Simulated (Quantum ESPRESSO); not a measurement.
The system is CaS (Oldhamite), space group Fm-3m.

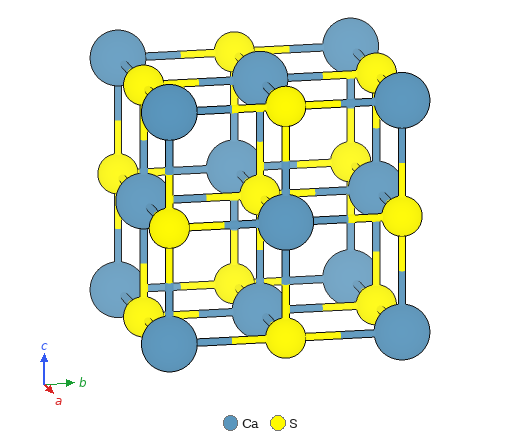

The structure (calcium blue, sulfur yellow). Some periodic images of atoms are drawn too.

```xyz
2
Lattice="0.0000 2.8430 2.8430 2.8430 0.0000 2.8430 2.8430 2.8430 0.0000" Properties=species:S:1:pos:R:3 pbc="T T T"
Ca    0.0000    0.0000    0.0000
S     2.8430    2.8430    2.8430
```

Method: DFT PBE, scalar-relativistic, plane waves, GBRV ultrasoft pseudopotentials (Quantum ESPRESSO 7.5). Settings: cutoff 40 Ry, 8×8×8 k-mesh, fixed occupations, response threshold 1.00e-16, field response on, q point (0, 0, 0). Semilocal functionals usually give gaps that are too small, and light masses that are too light along with them. Without spin–orbit coupling the valence top is threefold; the coupling would split off one band and change the heavy-hole masses.

The database entry behind the starting cell differs from later determinations by our own check (0.1 to 0.3 % short, probably kX units), so it need not match the best structure at ambient conditions.

**Question.** What does the calculation give for the Born charge (rows field, columns displacement), before the sum rule?

Neutrality makes the Born charges add up to zero. The most electronegative element, S, alone carries negative charge. Mean Born charge (rows field, columns displacement), before the sum rule: Ca1 2.36, S2 -2.37 e.

Born charge (rows field, columns displacement), before the sum rule (e), principal values of the symmetric part by kind of site:

| atom | atoms with these values | low | middle | high | mean |
| --- | --- | --- | --- | --- | --- |
| Ca1 | 1 | 2.36 | 2.36 | 2.36 | 2.36 |
| S2 | 1 | -2.37 | -2.37 | -2.37 | -2.37 |

In full for Ca1:

```
2.36 0.00 0.00
0.00 2.36 0.00
0.00 0.00 2.36
```

Wall times in the study that this comes from, which may hold more runs than are used here (PBE, CaS, 2 atoms, cutoff 40 Ry), on shared hosts:

| program | run | k-mesh | dense mesh | hardware | runs | wall time |
| --- | --- | --- | --- | --- | --- | --- |
| Quantum ESPRESSO's pw.x | SCF | 6×6×6 | – | 4 MPI ranks of Intel Xeon Platinum 8488C (Sapphire Rapids) | 7 | 3 to 4.1 s each |
| Quantum ESPRESSO's pw.x | SCF | 8×8×8 | – | 4 MPI ranks of Intel Xeon Platinum 8488C (Sapphire Rapids) | 1 | 4.7 s |
| Quantum ESPRESSO's pw.x | states at fixed density | 20×20×20 | 20×20×20 | 4 MPI ranks of Intel Xeon Platinum 8488C (Sapphire Rapids) | 1 | 11 s |
| Quantum ESPRESSO's pw.x | bands at fixed density | – | – | 4 MPI ranks of Intel Xeon Platinum 8488C (Sapphire Rapids) | 8 | 1.9 to 5.9 s each |
| Quantum ESPRESSO's ph.x | phonons by linear response | 8×8×8 | – | 4 MPI ranks of Intel Xeon Platinum 8488C (Sapphire Rapids) | 1 | 37 s |
| Quantum ESPRESSO's dynmat.x | zone-centre modes, IR and Raman | 8×8×8 | – | 1 thread of Intel Xeon Platinum 8488C (Sapphire Rapids) | 2 | 0.64 to 0.67 s each |

Each time is that of one step. Some steps read the files of earlier runs, which need not all be listed here.

[Launcher and loader lines and one remark on files are left out of these logs.]

[Logs are printed without paths, hosts, clocks, repeated set-up lines and the standing remarks that a program may print on its own settings, such as how far it seeks lower states.]

[Hosts, paths, dates, database ids (printed as entryN), source tags and the programs' standing remarks are cut or masked in the printed files.]
